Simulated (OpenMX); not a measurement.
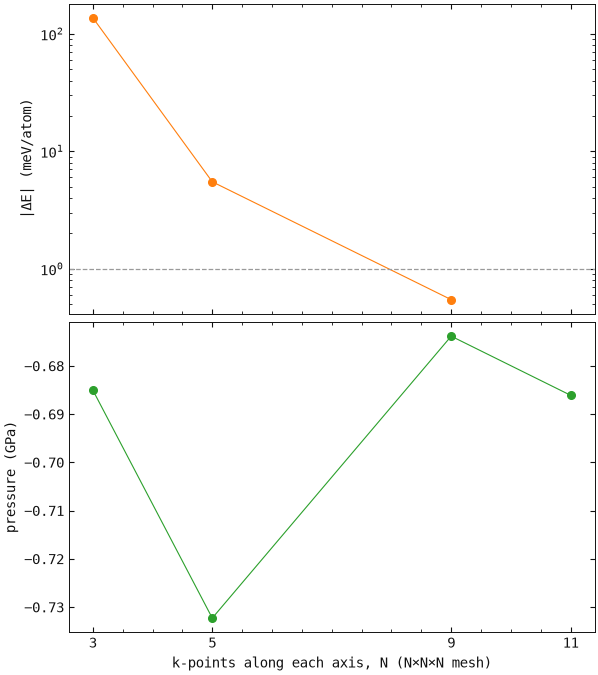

One cell, run at 4 values of the k-point mesh.
- system: Ca (P-1, 1 atom in the cell)
- method: Kohn-Sham DFT of a periodic cell, PBE, OpenMX 2013 PBE set (OpenMX); Fermi–Dirac smearing of 0.05 eV
ΔE is the free energy less its value at the densest setting, 11×11×11.
Dashed lines or grey bands mark the tolerance: 1 meV/atom.

What is enough for the free energy to 1 meV/atom?

Answer. The free energy is within 1 meV/atom of the densest setting's value from 9×9×9 on. It is off by 140 meV/atom at 3×3×3 and 5.5 meV/atom at 5×5×5 (always above it). The system is metallic at this level, and the Fermi surface makes the k-point sum converge slowly and unevenly.

And the pressure, to 0.1 GPa?

Answer. The pressure is within 0.1 GPa of the densest setting's value at every setting shown, 3×3×3 included. The largest deviation is 0.05 GPa.

Timing: 4 timed runs behind this (PBE single point) needed 20 to 31 s of wall time each, on one thread of AMD EPYC 7R43 (Zen 3) or Arm Neoverse V1. Launch command: `openmx Ca.dat -nt 1 > Ca.std`. The hosts were shared, so the times are rough.
